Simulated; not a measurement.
# Elastic-constant calculation, with input and output: MgTl (part 1 of 2)

System: MgTl (Pm-3m, 2 atoms in the cell).
Method: DFT, r2SCAN, PAW with the program's default frozen-core files, scalar-relativistic; elastic constants from stresses of strained cells, no spin polarisation.

The structure derives from an entry of the Crystallography Open Database. It belongs to a series of runs on one base structure; here: PAW files in place of LAPW. Figures and captions count atoms from 1; the log counts them from 0 in places.

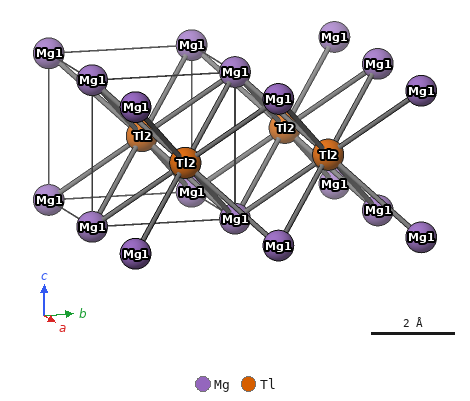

Figure 1. The input geometry (ball-and-stick view of the cell of the calculation, repeated 2 × 2 × 1, seen slightly off an axis; atoms are numbered from 1 in the order of the input). Near neighbours in the crystal (not all of them lie inside the picture): Mg has 8 Tl at 3.14 Å; Tl has 8 Mg at 3.14 Å.

### Input file
```yaml
crystal:
  lattice:
    - [3.63026730109, 0.0, 0.0]
    - [0.0, 3.63026730109, 0.0]
    - [0.0, 0.0, 3.63026730109]
  atoms:
    - { symbol: Mg, position: [0.0, 0.0, 0.0] }
    - { symbol: Tl, position: [0.5, 0.5, 0.5] }
kpoints:
  mp_grid: { grid: [14, 14, 14] }
scf:
  occupations: { method: fermi_dirac, width: 0.1 }
hamiltonian:
  xc: r2scan
  pseudopotentials: { kind: paw }
elastic:
  mode: relaxed_ion
  stencil: four_point
  amplitude: 0.005
```

Command:
```bash
dft run input.yaml --threads 1 --pin off --max-ram 2560MiB --backend cpu --events-out ev --progress --plain --runs-dir out
```

### Output
```
Engine: dft, x86_64-unknown-linux-gnu
Pseudopotentials: kind: paw
Pseudopotential: Mg, paw, valence charge 10, recommended cutoff 500 eV (meta_gga), Mg.paw
Pseudopotential: Tl, paw, valence charge 13, recommended cutoff 500 eV (meta_gga), Tl.paw
Functional definition: r2SCAN
  parameter k0 = 0.174
  parameter k1 = 0.065
  parameter a1 = 4.9479
  exchange = r2scan_x(k0 = k0, k1 = k1, a1 = a1)
  correlation = r2scan_c
Crystal: 2 atoms, lattice volume = 47.843 Å³
Basis set: ecut = 500 eV, 1213 PW (Γ), exchange–correlation on 108×108×108 points (64 copies of the dense FFT grid, shifted against one another)
Bands: 16, of which v1, the nominal top of the filled ones, is band 12 counted from 1 (11 counted from 0)
Symmetry: 48 space group operations
Space group: Pm-3m (ITA 221), of the structure as read, at distance tolerance 3.6e-5 Å
k-points: 120 of 2744
Non-local potential: Mg, projectors of the file, l = 0: 3, l = 1: 2, l = 2: 1
Non-local potential: Tl, projectors of the file, l = 0: 2, l = 1: 2, l = 2: 2, l = 3: 1
PAW form: soft (Blöchl's): semilocal exchange-correlation on the pseudo side does not see the compensation charge
PAW frozen core: Mg, regenerated for the run's functional (the file was generated under x = pbe(κ = 0.804, μ = 0.2195149727645171), c = pbe(β = 0.06672455060314922))
PAW frozen core: Tl, regenerated for the run's functional (the file was generated under x = pbe(κ = 0.804, μ = 0.2195149727645171), c = pbe(β = 0.06672455060314922))
PAW one-centre angular grid: Mg, 302 points (default); XC on 224 Gauss nodes
PAW one-centre angular grid: Tl, 590 points (default); XC on 160 Gauss nodes
Initial density: superposition of atomic densities (neutral atoms: chi_scale 0, normalization atom), corrected by the library's trained network
Initial wavefunctions: pseudopotential atomic-orbital guess
Functional: x = r2scan, c = r2scan; τ floored in thin density (d = 2e-4 eV/Å³)
SCF iter   1: F=—  HF=-13385.071509 eV  |F-HF|=—  |Δ(HF+E_count)|=         —  Δρ=9.37e-3  dr2=4.48e-2  dr2_τ=1.13e-2  ethr=1.77e-3  ⟨swp⟩=5.2  Hψ=10164  notcnv=0
preconditioner: auto → none  [metal: Δε(μ)=0.041 eV  Ē_g=14.622 eV  σ=0.100 eV  W_gap=0.10  n_scr=6 (ndim 8)  ℏωp=20.8 eV  f_vac=0.000  D(μ)=0.66/eV (n_scr^D=0)  sad-step TF]
SCF iter   2: F=—  HF=-13385.074483 eV  |F-HF|=—  |Δ(HF+E_count)|=   2.97e-3  Δρ=4.42e-3  dr2=1.61e-2  dr2_τ=4.43e-4  ethr=1.95e-4  ⟨swp⟩=3.0  Hψ=4771  notcnv=0  defer=12
SCF iter   3: F=—  HF=-13385.071376 eV  |F-HF|=—  |Δ(HF+E_count)|=   3.11e-3  Δρ=1.01e-3  dr2=3.79e-4  dr2_τ=2.96e-5  ethr=7.01e-5  ⟨swp⟩=2.0  Hψ=3257  notcnv=0  defer=12
SCF iter   4: F=—  HF=-13385.071335 eV  |F-HF|=—  |Δ(HF+E_count)|=   4.16e-5  Δρ=2.70e-4  dr2=5.00e-5  dr2_τ=9.43e-6  ethr=1.65e-6  ⟨swp⟩=2.1  Hψ=3537  notcnv=0  defer=11
SCF iter   5: F=—  HF=-13385.071333 eV  |F-HF|=—  |Δ(HF+E_count)|=   1.97e-6  Δρ=6.82e-5  dr2=3.60e-6  dr2_τ=7.85e-8  ethr=2.18e-7  ⟨swp⟩=2.1  Hψ=2751  notcnv=0  defer=11
SCF iter   6: F=—  HF=-13385.071334 eV  |F-HF|=—  |Δ(HF+E_count)|=   6.87e-7  Δρ=1.10e-5  dr2=9.17e-8  dr2_τ=1.40e-9  ethr=1.57e-8  ⟨swp⟩=2.4  Hψ=2678  notcnv=0  defer=11
SCF iter   7: F=—  HF=-13385.071336 eV  |F-HF|=—  |Δ(HF+E_count)|=   2.78e-6  Δρ=1.28e-6  dr2=1.22e-9  dr2_τ=2.08e-11  ethr=3.99e-10  ⟨swp⟩=2.4  Hψ=2965  notcnv=0  defer=11
SCF iter   8: F=—  HF=-13385.071336 eV  |F-HF|=—  |Δ(HF+E_count)|=  5.28e-11  Δρ=6.52e-8  dr2=2.08e-12  dr2_τ=6.08e-14  ethr=5.30e-12  ⟨swp⟩=2.0  Hψ=2837  notcnv=0  defer=11
SCF iter   9: F=-13385.071336 eV  HF=-13385.071336 eV  |F-HF|=7.28e-12  |Δ(HF+E_count)|=    0.00e0  Δρ=2.87e-9  dr2=1.54e-15  dr2_τ=2.65e-16  ethr=1.00e-12  ⟨swp⟩=5.4  Hψ=7663  notcnv=0
the search or the solves at the SCF's close seem to have found levels that the self-consistency loop had missed (the run counts 1). By its estimate they hold under 1e-12 electrons; where the run keeps them, the occupations were computed again with them
SCF 1 converged in 9 iterations: F = -13385.071336 eV  dr2 = 1.54e-15
  greatest PAW one-centre occupation: 1.000 electrons in one spin orbital (limit 2), on the Mg atom at site 0 (counted from 0), in its partial waves of l = 0
Initial density: handed on by an earlier stage of this run
Initial wavefunctions: those handed on with the density
iter 1 solved again at ethr=1.00e-12 eV; its pass at ethr=3.10e-3 eV (dr2=3.03e-14 eV) is discarded
SCF iter   1: F=—  HF=-13385.071336 eV  |F-HF|=—  |Δ(HF+E_count)|=         —  Δρ=2.88e-9  dr2=1.54e-15  dr2_τ=2.64e-16  ethr=1.00e-12  ⟨swp⟩=2.0  Hψ=10906  notcnv=0
preconditioner: auto → none  [metal: Δε(μ)=0.040 eV  Ē_g=14.396 eV  σ=0.100 eV  W_gap=0.10  n_scr=6 (ndim 8)  ℏωp=20.8 eV  f_vac=0.000  D(μ)=0.66/eV (n_scr^D=0)]
SCF iter   2: F=-13385.071336 eV  HF=-13385.071336 eV  |F-HF|=1.27e-11  |Δ(HF+E_count)|=  1.82e-12  Δρ=1.50e-9  dr2=4.42e-16  dr2_τ=3.01e-17  ethr=1.00e-12  ⟨swp⟩=4.2  Hψ=6344  notcnv=0
SCF 2 converged in 2 iterations: F = -13385.071336 eV  dr2 = 4.42e-16
Crystal: 2 atoms, lattice volume = 47.364 Å³
Symmetry: 16 space group operations
k-points: 288 of 2744
iter 1 solved again at ethr=4.10e-7 eV; its pass at ethr=3.10e-3 eV (dr2=9.43e-5 eV) is discarded
SCF iter   1: F=—  HF=-13385.066743 eV  |F-HF|=—  |Δ(HF+E_count)|=         —  Δρ=3.86e-4  dr2=8.18e-5  dr2_τ=1.44e-3  ethr=4.10e-7  ⟨swp⟩=2.1  Hψ=29815  notcnv=0  defer=2
preconditioner: auto → none  [metal: Δε(μ)=0.010 eV  Ē_g=14.443 eV  σ=0.100 eV  W_gap=0.02  n_scr=6 (ndim 8)  ℏωp=20.9 eV  f_vac=0.000  D(μ)=0.66/eV (n_scr^D=0)]
SCF iter   2: F=—  HF=-13385.070463 eV  |F-HF|=—  |Δ(HF+E_count)|=   3.72e-3  Δρ=2.27e-4  dr2=1.46e-5  dr2_τ=2.33e-6  ethr=3.55e-7  ⟨swp⟩=2.0  Hψ=7998  notcnv=0  defer=2
SCF iter   3: F=—  HF=-13385.070468 eV  |F-HF|=—  |Δ(HF+E_count)|=   5.00e-6  Δρ=1.08e-4  dr2=2.73e-6  dr2_τ=1.83e-7  ethr=6.33e-8  ⟨swp⟩=2.0  Hψ=5159  notcnv=0  defer=2
SCF iter   4: F=—  HF=-13385.070473 eV  |F-HF|=—  |Δ(HF+E_count)|=   4.56e-6  Δρ=1.32e-5  dr2=6.48e-8  dr2_τ=4.04e-9  ethr=1.19e-8  ⟨swp⟩=2.3  Hψ=6445  notcnv=0  defer=2
SCF iter   5: F=—  HF=-13385.070473 eV  |F-HF|=—  |Δ(HF+E_count)|=   9.59e-8  Δρ=2.76e-6  dr2=4.30e-9  dr2_τ=3.62e-10  ethr=2.82e-10  ⟨swp⟩=2.0  Hψ=6666  notcnv=0  defer=2
SCF iter   6: F=—  HF=-13385.070473 eV  |F-HF|=—  |Δ(HF+E_count)|=   1.31e-9  Δρ=7.01e-7  dr2=3.38e-10  dr2_τ=4.46e-12  ethr=1.87e-11  ⟨swp⟩=2.0  Hψ=6779  notcnv=0  defer=2
SCF iter   7: F=—  HF=-13385.070473 eV  |F-HF|=—  |Δ(HF+E_count)|=  1.00e-10  Δρ=1.53e-7  dr2=1.09e-11  dr2_τ=1.92e-13  ethr=1.47e-12  ⟨swp⟩=2.0  Hψ=6046  notcnv=0  defer=2
SCF iter   8: F=—  HF=-13385.070473 eV  |F-HF|=—  |Δ(HF+E_count)|=  1.27e-11  Δρ=3.45e-8  dr2=6.43e-13  dr2_τ=1.09e-14  ethr=4.72e-14 (applied; sched 1.00e-12)  ⟨swp⟩=2.0  Hψ=6260  notcnv=0  defer=25
SCF iter   9: F=-13385.070473 eV  HF=-13385.070473 eV  |F-HF|=7.28e-12  |Δ(HF+E_count)|=  1.82e-12  Δρ=9.28e-9  dr2=4.88e-14  dr2_τ=6.70e-16  ethr=1.00e-12  ⟨swp⟩=4.2  Hψ=14709  notcnv=0
SCF 3 converged in 9 iterations: F = -13385.070473 eV  dr2 = 4.88e-14
Crystal: 2 atoms, lattice volume = 48.321 Å³
Basis set: ecut = 500 eV, 1221 PW (Γ), exchange–correlation on 108×108×108 points (64 copies of the dense FFT grid, shifted against one another)
iter 1 solved again at ethr=1.54e-9 eV; its pass at ethr=3.10e-3 eV (dr2=3.55e-7 eV) is discarded
SCF iter   1: F=—  HF=-13385.070595 eV  |F-HF|=—  |Δ(HF+E_count)|=         —  Δρ=2.32e-5  dr2=3.58e-7  dr2_τ=8.81e-7  ethr=1.54e-9  ⟨swp⟩=2.1  Hψ=27034  notcnv=0  defer=3
preconditioner: auto → none  [metal: Δε(μ)=0.018 eV  Ē_g=14.342 eV  σ=0.100 eV  W_gap=0.05  n_scr=6 (ndim 8)  ℏωp=20.7 eV  f_vac=0.000  D(μ)=0.68/eV (n_scr^D=0)]
SCF iter   2: F=—  HF=-13385.070604 eV  |F-HF|=—  |Δ(HF+E_count)|=   9.93e-6  Δρ=1.39e-5  dr2=1.02e-7  dr2_τ=6.40e-9  ethr=1.54e-9  ⟨swp⟩=2.2  Hψ=7720  notcnv=0  defer=3
SCF iter   3: F=—  HF=-13385.070605 eV  |F-HF|=—  |Δ(HF+E_count)|=   1.56e-7  Δρ=6.29e-6  dr2=1.73e-8  dr2_τ=1.35e-9  ethr=4.45e-10  ⟨swp⟩=2.1  Hψ=5958  notcnv=0  defer=3
SCF iter   4: F=—  HF=-13385.070605 eV  |F-HF|=—  |Δ(HF+E_count)|=   5.04e-8  Δρ=7.54e-7  dr2=3.24e-10  dr2_τ=6.16e-11  ethr=7.53e-11  ⟨swp⟩=2.0  Hψ=5937  notcnv=0  defer=3
SCF iter   5: F=—  HF=-13385.070605 eV  |F-HF|=—  |Δ(HF+E_count)|=  3.38e-10  Δρ=3.39e-7  dr2=6.20e-11  dr2_τ=5.58e-12  ethr=1.41e-12  ⟨swp⟩=2.0  Hψ=6770  notcnv=0  defer=3
SCF iter   6: F=—  HF=-13385.070605 eV  |F-HF|=—  |Δ(HF+E_count)|=  1.82e-11  Δρ=5.44e-8  dr2=1.09e-12  dr2_τ=8.56e-14  ethr=2.69e-13 (applied; sched 1.00e-12)  ⟨swp⟩=2.0  Hψ=6613  notcnv=0  defer=21
SCF iter   7: F=-13385.070605 eV  HF=-13385.070605 eV  |F-HF|=7.28e-12  |Δ(HF+E_count)|=  2.18e-11  Δρ=1.10e-8  dr2=6.41e-14  dr2_τ=3.11e-15  ethr=1.00e-12  ⟨swp⟩=5.0  Hψ=16835  notcnv=0
SCF 4 converged in 7 iterations: F = -13385.070605 eV  dr2 = 6.41e-14
Crystal: 2 atoms, lattice volume = 48.082 Å³
SCF iter   1: F=—  HF=-13385.071151 eV  |F-HF|=—  |Δ(HF+E_count)|=         —  Δρ=2.11e-6  dr2=5.25e-10  dr2_τ=1.76e-11  ethr=1.00e-12  ⟨swp⟩=9.2  Hψ=33440  notcnv=0
preconditioner: auto → none  [metal: Δε(μ)=0.030 eV  Ē_g=14.368 eV  σ=0.100 eV  W_gap=0.08  n_scr=6 (ndim 8)  ℏωp=20.7 eV  f_vac=0.000  D(μ)=0.67/eV (n_scr^D=0)]
SCF iter   2: F=—  HF=-13385.071151 eV  |F-HF|=—  |Δ(HF+E_count)|=   1.88e-8  Δρ=1.03e-6  dr2=6.03e-11  dr2_τ=1.13e-10  ethr=1.00e-12  ⟨swp⟩=2.0  Hψ=9740  notcnv=0
SCF iter   3: F=—  HF=-13385.071151 eV  |F-HF|=—  |Δ(HF+E_count)|=   6.61e-9  Δρ=2.05e-7  dr2=2.07e-12  dr2_τ=4.53e-12  ethr=2.62e-13 (applied; sched 1.00e-12)  ⟨swp⟩=2.4  Hψ=6407  notcnv=0  defer=17
SCF iter   4: F=—  HF=-13385.071151 eV  |F-HF|=—  |Δ(HF+E_count)|=  2.86e-10  Δρ=2.37e-8  dr2=3.28e-13  dr2_τ=4.88e-14  ethr=9.01e-15 (applied; sched 1.00e-12)  ⟨swp⟩=2.0  Hψ=7423  notcnv=0  defer=26
SCF iter   5: F=-13385.071151 eV  HF=-13385.071151 eV  |F-HF|=1.82e-12  |Δ(HF+E_count)|=  1.09e-11  Δρ=1.29e-8  dr2=7.45e-15  dr2_τ=1.87e-14  ethr=1.00e-12  ⟨swp⟩=4.0  Hψ=14631  notcnv=0
SCF 5 converged in 5 iterations: F = -13385.071151 eV  dr2 = 7.45e-15
Crystal: 2 atoms, lattice volume = 47.604 Å³
```

The r2SCAN elastic-constant run behind this (2 atoms in its input) took 3.4 min on one thread of Intel Xeon Platinum 8488C (Sapphire Rapids), with a peak memory of 0.77 GiB. The host was shared with other jobs. The program was a development build.
